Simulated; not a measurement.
# Ca₃AsBr₃: crystal structure

Ca₃AsBr₃ (space group Pm3̄m, No. 221), with a = 5.856 Å. This is the relaxed structure, by PBEsol.

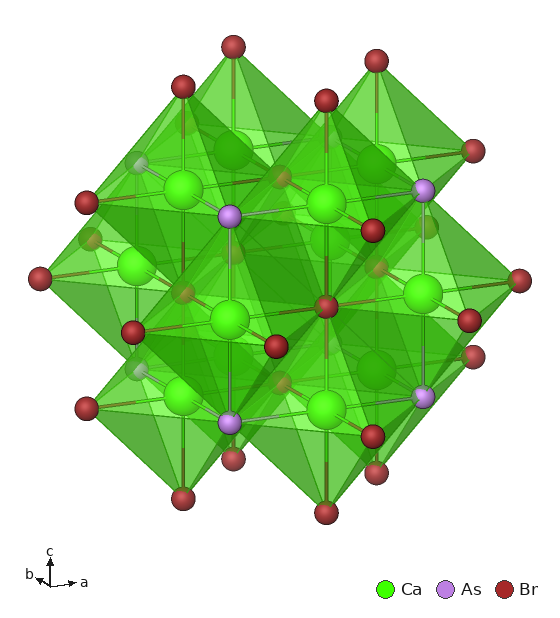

The Ca atoms sit inside the shaded polyhedra. Thin lines mark the conventional cell. Atoms beyond the cell are drawn where they complete the neighbours of those inside.

Each Ca has four Br and two As neighbours, 2.93 Å away, at the corners of a regular octahedron. Each As is bound to six Ca. Each Br is bound to four Ca. Taken together, the bonds run through the whole crystal in three dimensions.

The conventional cell holds 1 formula unit in 200.8 Å³, which makes a density of 3.60 g/cm³. Whether Ca₃AsBr₃ takes this structure at room conditions isn't tested here.

The run (cell relaxation, PBEsol, Ca3AsBr3, 7 atoms, k-mesh 5×5×5, cutoff 420 eV) took 42 s on 1 thread of Intel Xeon Platinum 8375C at 2.90GHz (Ice Lake), shared host.
